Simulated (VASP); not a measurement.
## Co on the Nd site in a supercell of NdCo2

Aim: the formation energy and local structure of Co on the Nd site in NdCo2. The start is a cell from a database of measured crystal structures.

Calculated with VASP 6.6.1; PBEsol, spin-polarised from a ferromagnetic start, 4f electrons in the core; plane waves and PAW (Nd_3, Co), in the first sound run; inputs show where later runs differ.

**1. The host crystal**

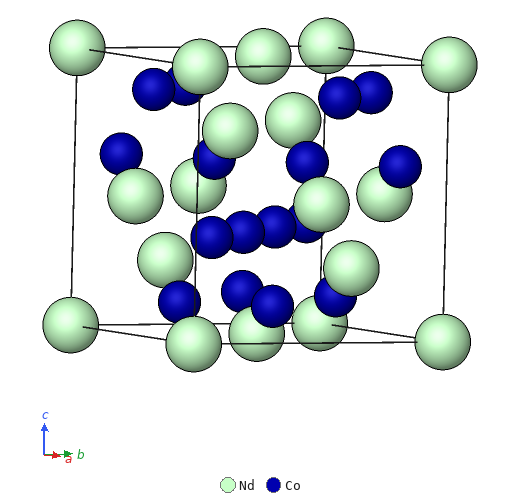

The starting structure, seen from a free direction (neodymium light green, cobalt blue). This picture shows the conventional cell, with its axes. Some periodic images of atoms are drawn too.

Structure file:

```xyz
6
Lattice="0.0000 3.6500 3.6500 3.6500 0.0000 3.6500 3.6500 3.6500 0.0000" Properties=species:S:1:pos:R:3 pbc="T T T"
Nd    5.4750    5.4750    5.4750
Nd    3.6500    3.6500    3.6500
Co    2.7375    0.9125    2.7375
Co    2.7375    2.7375    0.9125
Co    0.9125    2.7375    2.7375
Co    0.9125    0.9125    0.9125
```

**2. Relaxing the host crystal**

First cell and atoms are relaxed at a raised cutoff, so that later runs start from this functional's own cell.

Contents of INCAR:

```
SYSTEM = NdCo2
PREC = Accurate
ENCUT = 350
EDIFF = 1E-06
NELM = 120
ISMEAR = 0
SIGMA = 0.05
LREAL = .FALSE.
ALGO = Normal
GGA = PS
NBANDS = 38
ISPIN = 2
MAGMOM = 0 0 2 2 2 2
LMAXMIX = 6
LORBIT = 11
LWAVE = .FALSE.
LCHARG = .FALSE.
KPAR = 4
IBRION = 2
NSW = 40
ISIF = 3
EDIFFG = -0.02
POTIM = 0.4
```

Contents of POSCAR:

```
NdCo2
1.0
    0.0000000000      3.6500000000      3.6500000000
    3.6500000000      0.0000000000      3.6500000000
    3.6500000000      3.6500000000      0.0000000000
Nd Co
2 4
Direct
    0.7500000000      0.7500000000      0.7500000000
    0.5000000000      0.5000000000      0.5000000000
    0.1250000000      0.6250000000      0.1250000000
    0.1250000000      0.1250000000      0.6250000000
    0.6250000000      0.1250000000      0.1250000000
    0.1250000000      0.1250000000      0.1250000000
```

Contents of KPOINTS:

```
Automatic mesh
0
Gamma
5 5 5
0 0 0
```

PAW data sets: Nd_3 and Co (PBE family, release 64).

Launch:

```sh
mpirun -np 4 vasp_std
```

What it wrote:

```text
[banner, memory and clock lines left out]
running    4 mpi-ranks, on    1 nodes
 distrk:  each k-point on    1 cores,    4 groups
 distr:  one band on    1 cores,    1 groups

 POSCAR found type information on POSCAR NdCo
 POSCAR found :  2 types and       6 ions
|                                                                             |
|               ----> ADVICE to this user running VASP <----                  |
|                                                                             |
|     You enforced a specific xc type in the INCAR file but a different       |
|     [... a line on the potential file left out ...]
|     I HOPE YOU KNOW WHAT YOU ARE DOING!                                     |
|                                                                             |

 LDA part: xc-table for (Slater+PW92), standard interpolation
 POSCAR, INCAR and KPOINTS ok, starting setup
 FFT: planning ... GRIDC
 FFT: planning ... GRID_SOFT
 FFT: planning ... GRID
 WAVECAR not read
 entering main loop
       N       E                     dE             d eps       ncg     rms          rms(c)
DAV:   1     0.443948041217E+03    0.44395E+03   -0.19900E+04  1520   0.131E+03
DAV:   2    -0.915786480363E+01   -0.45311E+03   -0.43821E+03  1532   0.375E+02
DAV:   3    -0.497453072718E+02   -0.40587E+02   -0.37001E+02  2278   0.118E+02
DAV:   4    -0.536244569202E+02   -0.38791E+01   -0.37920E+01  2390   0.284E+01
DAV:   5    -0.537350646212E+02   -0.11061E+00   -0.11054E+00  2324   0.486E+00    0.360E+01
DAV:   6    -0.106895592831E+03   -0.53161E+02   -0.41356E+02  1912   0.218E+02    0.807E+01
DAV:   7    -0.453270399911E+02    0.61569E+02   -0.17452E+02  1764   0.102E+02    0.174E+01
DAV:   8    -0.416555351885E+02    0.36715E+01   -0.15171E+01  2218   0.256E+01    0.592E+00
DAV:   9    -0.413912750463E+02    0.26426E+00   -0.26467E+00  2320   0.879E+00    0.331E+00
DAV:  10    -0.413902252640E+02    0.10498E-02   -0.17402E-01  2456   0.281E+00    0.135E+00
[... 100 further cycles ...]
DAV: 111    -0.413565100542E+02   -0.41309E-01   -0.71016E-02  2080   0.226E+00    0.161E+00
DAV: 112    -0.413401414879E+02    0.16369E-01   -0.10217E-02  2000   0.896E-01    0.182E+00
DAV: 113    -0.413432575953E+02   -0.31161E-02   -0.32790E-04  2086   0.159E-01    0.182E+00
DAV: 114    -0.413427220264E+02    0.53557E-03   -0.27066E-05  1918   0.361E-02    0.182E+00
DAV: 115    -0.413432670770E+02   -0.54505E-03   -0.11211E-05  1722   0.299E-02    0.182E+00
DAV: 116    -0.413704258836E+02   -0.27159E-01   -0.27597E-02  2070   0.142E+00    0.123E+00
DAV: 117    -0.413787782026E+02   -0.83523E-02   -0.70522E-03  2274   0.569E-01    0.985E-01
DAV: 118    -0.413850951003E+02   -0.63169E-02   -0.51260E-03  2068   0.583E-01    0.576E-01
DAV: 119    -0.413888710411E+02   -0.37759E-02   -0.15430E-02  2136   0.101E+00    0.180E-01
DAV: 120    -0.413891615516E+02   -0.29051E-03   -0.15155E-03  2020   0.183E-01
|                                                                             |
|           W    W    AA    RRRRR   N    N  II  N    N   GGGG   !!!           |
|           W    W   A  A   R    R  NN   N  II  NN   N  G    G  !!!           |
|           W    W  A    A  R    R  N N  N  II  N N  N  G       !!!           |
|           W WW W  AAAAAA  RRRRR   N  N N  II  N  N N  G  GGG   !            |
|           WW  WW  A    A  R   R   N   NN  II  N   NN  G    G                |
|           W    W  A    A  R    R  N    N  II  N    N   GGGG   !!!           |
|                                                                             |
|     The electronic self-consistency was not achieved in the given           |
|     number of steps (NELM). The forces and other quantities evaluated       |
|     might not be reliable so examine the results carefully. If you find     |
|     spurious results, we suggest increasing NELM, if you were close to      |
|     convergence or switching to a different ALGO or adjusting the           |
|     density mixing parameters otherwise.                                    |
|                                                                             |

   1 F= -.41389162E+02 E0= -.41382810E+02  d E =-.413892E+02  mag=     2.4827
 curvature:   0.00 expect dE= 0.000E+00 dE for cont linesearch  0.000E+00
 trial: gam= 0.00000 g(F)=  0.286E-45 g(S)=  0.439E+00 ort = 0.000E+00 (trialstep = 0.100E+01)
 search vector abs. value=  0.439E+00
 bond charge predicted
       N       E                     dE             d eps       ncg     rms          rms(c)
DAV:   1    -0.492139259796E+02   -0.78251E+01   -0.10969E+02  1622   0.959E+01    0.262E+01
DAV:   2    -0.700715262810E+02   -0.20858E+02   -0.17955E+02  1816   0.144E+02    0.479E+01
DAV:   3    -0.417998497420E+02    0.28272E+02   -0.11387E+02  1876   0.813E+01    0.630E+00
DAV:   4    -0.416419038781E+02    0.15795E+00   -0.64099E+00  2316   0.131E+01    0.445E+00
DAV:   5    -0.414974365093E+02    0.14447E+00   -0.14205E+00  2580   0.841E+00    0.224E+00
DAV:   6    -0.415095803837E+02   -0.12144E-01   -0.69981E-02  2120   0.216E+00    0.152E+00
DAV:   7    -0.415223073871E+02   -0.12727E-01   -0.25641E-02  2704   0.596E-01    0.101E+00
DAV:   8    -0.415298524129E+02   -0.75450E-02   -0.26284E-02  2820   0.797E-01    0.310E-01
DAV:   9    -0.415292405268E+02    0.61189E-03   -0.16429E-03  2078   0.290E-01    0.181E-01
DAV:  10    -0.415290575709E+02    0.18296E-03   -0.28402E-04  2246   0.991E-02    0.106E-01
DAV:  11    -0.415290161067E+02    0.41464E-04   -0.74360E-05  2216   0.663E-02    0.545E-02
DAV:  12    -0.415290164777E+02   -0.37101E-06   -0.39533E-05  1742   0.469E-02    0.137E-02
DAV:  13    -0.415290162144E+02    0.26329E-06   -0.57050E-06  1450   0.128E-02
   2 F= -.41529016E+02 E0= -.41524610E+02  d E =-.139855E+00  mag=     2.1112
 trial-energy change:   -0.139855  1 .order   -0.132147   -0.438631    0.174337
 step:   0.7304(harm=  0.7156)  dis= 0.00000  next Energy=   -41.552362 (dE=-0.163E+00)
 bond charge predicted
       N       E                     dE             d eps       ncg     rms          rms(c)
DAV:   1    -0.421059193226E+02   -0.57690E+00   -0.79790E+00  1578   0.276E+01    0.716E+00
DAV:   2    -0.446059162032E+02   -0.25000E+01   -0.19435E+01  2022   0.375E+01    0.160E+01
DAV:   3    -0.415515035471E+02    0.30544E+01   -0.89892E+00  1896   0.297E+01    0.160E+00
DAV:   4    -0.415523943688E+02   -0.89082E-03   -0.53051E-01  2056   0.401E+00    0.711E-01
DAV:   5    -0.415515933349E+02    0.80103E-03   -0.32829E-02  2200   0.945E-01    0.450E-01
DAV:   6    -0.415519899026E+02   -0.39657E-03   -0.17068E-03  2018   0.266E-01    0.327E-01
DAV:   7    -0.415525770705E+02   -0.58717E-03   -0.36524E-03  2582   0.328E-01    0.117E-01
DAV:   8    -0.415527457565E+02   -0.16869E-03   -0.61259E-04  2588   0.151E-01    0.448E-02
DAV:   9    -0.415527418424E+02    0.39141E-05   -0.77237E-05  2474   0.573E-02    0.245E-02
DAV:  10    -0.415527404384E+02    0.14040E-05   -0.89892E-06  2082   0.211E-02    0.925E-03
DAV:  11    -0.415527395783E+02    0.86016E-06   -0.51655E-06  1800   0.143E-02
   3 F= -.41552740E+02 E0= -.41548455E+02  d E =-.163578E+00  mag=     2.2995
 curvature:  -0.36 expect dE=-0.731E-05 dE for cont linesearch -0.731E-05
 trial: gam=-0.00679 g(F)=  0.102E-48 g(S)=  0.205E-04 ort = 0.300E-02 (trialstep = 0.946E+00)
 search vector abs. value=  0.106E-08
 reached required accuracy - stopping structural energy minimisation
```

The job ended after 3.4 min (4 MPI ranks of Intel Xeon Platinum 8488C (Sapphire Rapids), shared host; peak memory 0.91 GiB).

The logs omit lines about the potential files and the build; timing stands in the text.

Parts of OUTCAR (step 2):

```text
ion  position               nearest neighbor table
   1  0.750  0.750  0.750-   3 3.03   4 3.03   5 3.03   3 3.03   5 3.03   6 3.03   4 3.03   5 3.03
                             6 3.03   3 3.03   4 3.03   6 3.03   2 3.16   2 3.16   2 3.16   2 3.16
   2  0.500  0.500  0.500-   3 3.03   4 3.03   6 3.03   4 3.03   5 3.03   6 3.03   3 3.03   5 3.03
                             6 3.03   3 3.03   4 3.03   5 3.03   1 3.16   1 3.16   1 3.16   1 3.16
   3  0.125  0.625  0.125-   6 2.58   4 2.58   4 2.58   5 2.58   6 2.58   5 2.58   1 3.03   1 3.03
                             2 3.03   1 3.03   2 3.03   2 3.03
   4  0.125  0.125  0.625-   6 2.58   3 2.58   5 2.58   6 2.58   3 2.58   5 2.58   1 3.03   2 3.03
                             2 3.03   1 3.03   2 3.03   1 3.03
   5  0.625  0.125  0.125-   6 2.58   4 2.58   3 2.58   3 2.58   4 2.58   6 2.58   1 3.03   2 3.03
                             1 3.03   2 3.03   1 3.03   2 3.03
   6  0.125  0.125  0.125-   3 2.58   4 2.58   5 2.58   4 2.58   3 2.58   5 2.58   2 3.03   1 3.03
                             2 3.03   1 3.03   2 3.03   1 3.03

  LATTYP: Found a face centered cubic cell.
 ALAT       =     7.3000000000

 Subroutine GETGRP returns: Found 48 space group operations
 (whereof 24 operations were pure point group operations)

The static configuration has the point symmetry T_d .
 The point group associated with its full space group is O_h .

 Found     10 irreducible k-points:

   k-points           NKPTS =     10   k-points in BZ     NKDIM =     10   number of bands    NBANDS=     38

   dimension x,y,z NGX =    32 NGY =   32 NGZ =   32
   dimension x,y,z NGXF=    64 NGYF=   64 NGZF=   64

   ENCUT  =  350.0 eV  25.72 Ry    5.07 a.u.   7.87  7.87  7.87*2*pi/ulx,y,z

   NELECT =      58.0000    total number of electrons

 k-points in reciprocal lattice and weights: Automatic mesh
   0.00000000  0.00000000  0.00000000       0.008
   0.20000000  0.00000000  0.00000000       0.064
   0.40000000  0.00000000  0.00000000       0.064
   0.20000000  0.20000000  0.00000000       0.048
   0.40000000  0.20000000  0.00000000       0.192
  -0.40000000  0.20000000  0.00000000       0.192
  -0.20000000  0.20000000  0.00000000       0.096
   0.40000000  0.40000000  0.00000000       0.048
  -0.40000000  0.40000000  0.00000000       0.096
  -0.40000000  0.40000000  0.20000000       0.192

 average (electrostatic) potential at core
       1 -31.1874       2 -31.1874       3 -80.3251       4 -80.3251       5 -80.3251
       6 -80.3251

 E-fermi :   7.5138

 spin component 1
 k-point     1 :       0.0000    0.0000    0.0000
  band No.  band energies     occupation
    ...
     24       6.6628      1.00000
     25       6.6628      1.00000
     26       6.7006      1.00000
     27       6.7006      1.00000
     28       6.7006      1.00000
     29       7.7269      0.00000
     30       7.7269      0.00000
     31       7.7269      0.00000
     32       8.1421      0.00000
     33       8.1421      0.00000
    ...

 k-point     2 :       0.2000    0.0000    0.0000
  band No.  band energies     occupation
    ...
     25       6.6808      1.00000
     26       6.6829      1.00000
     27       6.9056      1.00000
     28       6.9056      1.00000
     29       7.0461      1.00000
     30       7.7153      0.00000
     31       7.7267      0.00000
     32       7.7303      0.00000
     33       7.7303      0.00000
     34       8.4978      0.00000
    ...

 k-point     3 :       0.4000    0.0000    0.0000
  band No.  band energies     occupation
    ...
     25       6.6541      1.00000
     26       6.6967      1.00000
     27       6.6967      1.00000
     28       6.8334      1.00000
     29       6.8334      1.00000
     30       7.7264      0.00000
     31       8.2167      0.00000
     32       8.2167      0.00000
     33       8.3398      0.00000
     34       8.7472      0.00000
    ...

 k-point     4 :       0.2000    0.2000    0.0000
  band No.  band energies     occupation
    ...
     27       6.8419      1.00000
     28       6.9580      1.00000
     29       7.2033      1.00000
     30       7.2033      1.00000
     31       7.3305      1.00000
     32       7.9178      0.00000
     33       8.0852      0.00000
     34       8.5806      0.00000
     35       8.5806      0.00000
     36       9.8302      0.00000
    ...

 k-point     5 :       0.4000    0.2000    0.0000
  band No.  band energies     occupation
    ...
     27       6.6570      1.00000
     28       6.8146      1.00000
     29       6.8825      1.00000
     30       7.2929      1.00000
     31       7.4866      0.77887
     32       8.5665      0.00000
     33       8.6475      0.00000
     34       8.7972      0.00000
     35       9.1979      0.00000
     36       9.6411      0.00000
    ...

 k-point     6 :      -0.4000    0.2000    0.0000
  band No.  band energies     occupation
    ...
     26       6.5389      1.00000
     27       6.6339      1.00000
     28       6.7026      1.00000
     29       6.8521      1.00000
     30       7.3351      1.00000
     31       7.6997      0.00000
     32       8.5202      0.00000
     33       8.9742      0.00000
     34       9.0789      0.00000
     35       9.4573      0.00000
    ...

  Total       -0.0325729     -0.0325729     -0.0325729      0.0000000      0.0000000      0.0000000
  in kB       -0.5743485     -0.5743485     -0.5743485      0.0000000      0.0000000      0.0000000
  external PRESSURE =      -0.5743485 kB  Pullay stress =       0.0000000 kB

  energy-cutoff  :      350.00
  volume of cell :       90.86
      direct lattice vectors                 reciprocal lattice vectors
     0.000000000  3.568237961  3.568237961    -0.140125184  0.140125184  0.140125184
     3.568237961  0.000000000  3.568237961     0.140125184 -0.140125184  0.140125184
     3.568237961  3.568237961 -0.000000000     0.140125184  0.140125184 -0.140125184

 POSITION                                       TOTAL-FORCE (eV/Angst)
 -----------------------------------------------------------------------------------
      5.35236      5.35236      5.35236        -0.000000     -0.000000     -0.000000
      3.56824      3.56824      3.56824         0.000000      0.000000      0.000000
      2.67618      0.89206      2.67618        -0.000000     -0.000000      0.000000
      2.67618      2.67618      0.89206        -0.000000     -0.000000     -0.000000
      0.89206      2.67618      2.67618        -0.000000     -0.000000     -0.000000
      0.89206      0.89206      0.89206        -0.000000     -0.000000      0.000000
 -----------------------------------------------------------------------------------
    total drift:                                0.000000      0.000000      0.000000

  FREE ENERGIE OF THE ION-ELECTRON SYSTEM (eV)
  ---------------------------------------------------
  free  energy   TOTEN  =       -41.5527395783 eV

  energy  without entropy=      -41.5441713360  energy(sigma->0) =      -41.54845546

 reached required accuracy - stopping structural energy minimisation

 total charge
# of ion       s       p       d       tot
------------------------------------------
    1        2.160   5.820   1.235   9.214
    2        2.160   5.820   1.235   9.214
    3        0.510   0.419   7.315   8.245
    4        0.510   0.419   7.315   8.245
    5        0.510   0.419   7.315   8.245
    6        0.510   0.419   7.315   8.245
--------------------------------------------------
tot          6.360  13.318  31.731  51.409

 magnetization (x)
# of ion       s       p       d       tot
------------------------------------------
    1       -0.010  -0.013  -0.118  -0.141
    2       -0.010  -0.013  -0.118  -0.141
    3       -0.005  -0.020   0.724   0.699
    4       -0.005  -0.020   0.724   0.699
    5       -0.005  -0.020   0.724   0.699
    6       -0.005  -0.020   0.724   0.699
--------------------------------------------------
tot         -0.040  -0.106   2.661   2.515

[... 6 further parts left out ...]
```

CONTCAR:

```
NdCo2
   1.00000000000000
     0.0000000000000000    3.5682379609048129    3.5682379609048129
     3.5682379609048129    0.0000000000000000    3.5682379609048129
     3.5682379609048129    3.5682379609048129   -0.0000000000000000
  Nd              Co
     2     4
Direct
     0.7500000000000000    0.7500000000000000    0.7500000000000000
     0.5000000000000000    0.5000000000000000    0.5000000000000000
     0.1250000000000000    0.6250000000000000    0.1250000000000000
     0.1250000000000000    0.1250000000000000    0.6250000000000000
     0.6250000000000000    0.1250000000000000    0.1250000000000000
     0.1250000000000000    0.1250000000000000    0.1250000000000000
```

The data set Nd_3 holds the 4f electrons frozen in the core, so no f bands or f moments appear. The magnetic state follows from one typed start and may not be the lowest. The k-mesh is coarse for a metal. LASPH is off, so gradient terms of the non-spherical density inside the spheres are left out; for open d or f shells this can shift gaps and moments. The PAW data sets were made with PBE, which is usual practice but a small mismatch for other functionals. The run keeps the 48 symmetry operations of its start, so it cannot find a distortion of lower symmetry.

Relaxation path:

| step | energy less that of the first step (eV) | largest force (eV/Å) | pressure (GPa) | volume (Å³) |
| --- | --- | --- | --- | --- |
| 1 | 0.0000 | 0.0000 | -7.85 | 97.25 |
| 2 | -0.1399 | 0.0000 | 3.43 | 88.58 |
| 3 | -0.1636 | 0.0000 | -0.06 | 90.86 |

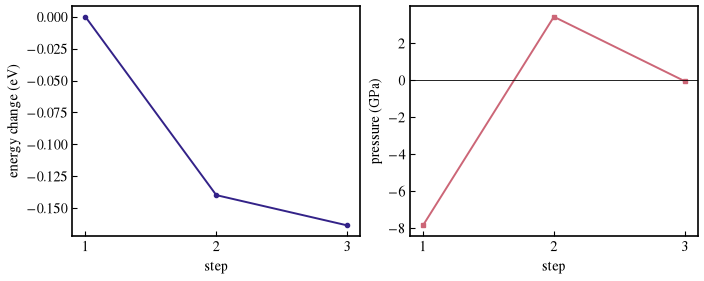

Energy and pressure along the relaxation.

| conventional cell, symmetrised | before | after | change |
| --- | --- | --- | --- |
| a (Å) | 7.300 | 7.136 | -2.2 % |
| b (Å) | 7.300 | 7.136 | -2.2 % |
| c (Å) | 7.300 | 7.136 | -2.2 % |
| volume (Å³/atom) | 16.21 | 15.14 | -6.6 % |

The relaxed structure:

```
Nd Co
1.0
     0.00000    3.56824    3.56824
     3.56824    0.00000    3.56824
     3.56824    3.56824    0.00000
Nd Co
2 4
Direct
  0.75000 0.75000 0.75000
  0.50000 0.50000 0.50000
  0.12500 0.62500 0.12500
  0.12500 0.12500 0.62500
  0.62500 0.12500 0.12500
  0.12500 0.12500 0.12500
```

Numbers from this step:

```
electronic cycles                                 : 144
electrons                                         : 58
free energy (TOTEN)                               : -41.55 eV
energy at zero smearing                           : -41.55 eV
Fermi energy                                      : 7.514 eV
moment of the cell, from the last line of the log : 2.3 μB
metallic                                          : yes
```

Spin moment in the PAW sphere by atom:

| atom | spin moment in the PAW sphere (μB) |
| --- | --- |
| Nd1 | -0.141 |
| Nd2 | -0.141 |
| Co3 | 0.699 |
| Co4 | 0.699 |
| Co5 | 0.699 |
| Co6 | 0.699 |

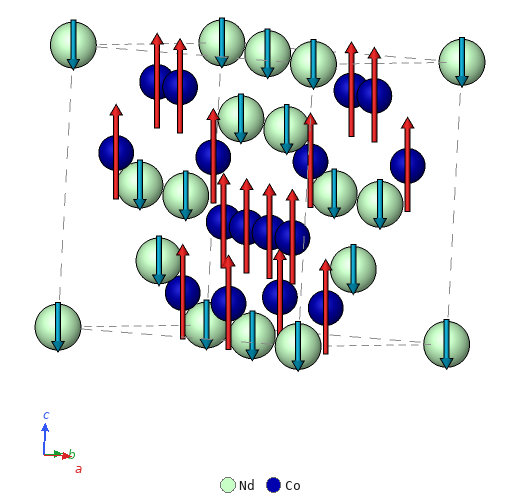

Spin moment in the PAW sphere as arrows, the longest 0.699 μB. Up and down stand for the sign. Arrows give size and sign along the axis of quantisation, drawn up and down the page. Each arrow also spans its atom, so small moments look longer than they are. The two directions have two colours. Some periodic images of atoms are drawn too.

The run ended after 3 ionic steps, 0.164 eV below its first step, once forces and stress met EDIFFG = -0.02.

(Part 1 of 5 ends here.)

[Lines on the potential files, build, host, timing and source positions are cut from VASP's logs without a mark.]

[Logs are printed without paths, hosts, clocks, repeated set-up lines and the standing remarks that a program may print on its own settings, such as how far it seeks lower states.]

[Hosts, paths, dates, database ids (printed as entryN), source tags and the programs' standing remarks are cut or masked in the printed files.]

[Runs that stopped without an error message from VASP are left out.]

[In band tables of VASP the shares of atoms and orbitals are scaled to a sum of 1 inside the atoms' spheres.]
